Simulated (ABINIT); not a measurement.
# Band structure of AlPO₄

AlPO₄ (space group I4̄, No. 82); a = 5.021 Å and c = 7.378 Å. The plot shows bands taken from an LDA calculation by ABINIT (a plane-wave cutoff of 980 eV). Dots are the computed points. Zero is the top of the valence band.

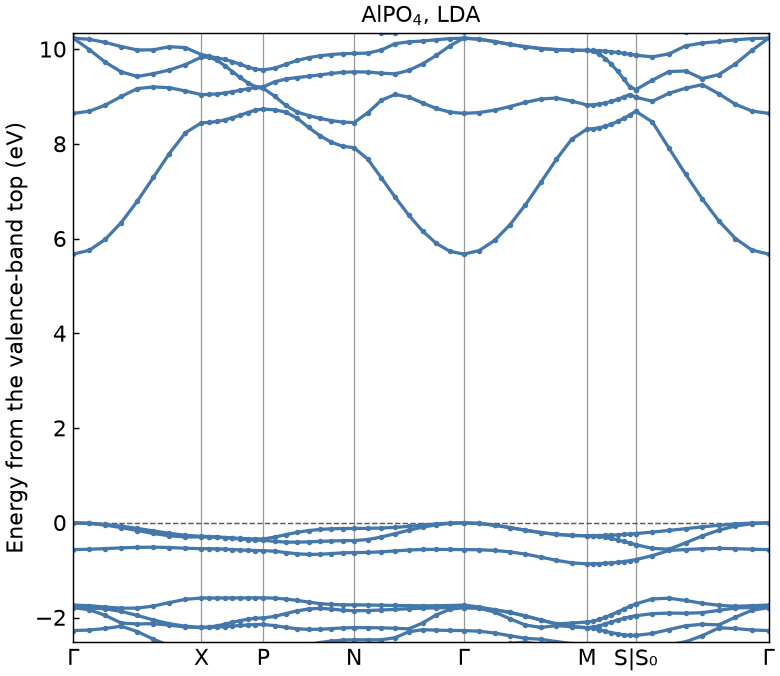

Both band edges lie at Γ on this path. The gap is 5.67 eV and direct on this path, to within 0.01 eV. The top valence bands (3 of them) reach down to −0.9 eV. Gaps from LDA tend to fall short of measured ones, often by a third or more. Whether AlPO₄ takes this structure at room conditions isn't tested here.

```
point  highest filled (eV)  lowest empty (eV)  difference (eV)
    Γ                 0.00               5.67             5.67
    X                −0.29               8.45             8.74
    P                −0.34               8.74             9.08
    N                −0.12               7.92             8.04
    M                −0.27               8.32             8.59
    S                −0.23               8.69             8.92
   S₀                −0.23               8.69             8.92
```

Measured cost of this study's runs, whether or not they are used above (ABINIT, LDA, AlPO4, 6 atoms, cutoff 36 Ha), all on 8 MPI ranks of AMD EPYC 9R45 (Zen 5), shared host:

| run | k-mesh | wall time |
| --- | --- | --- |
| SCF | 6×6×6 | 23 s |
| bands | – | 28 s |

Each time is that of one step. Some steps read the files of earlier runs, which need not all be listed here.
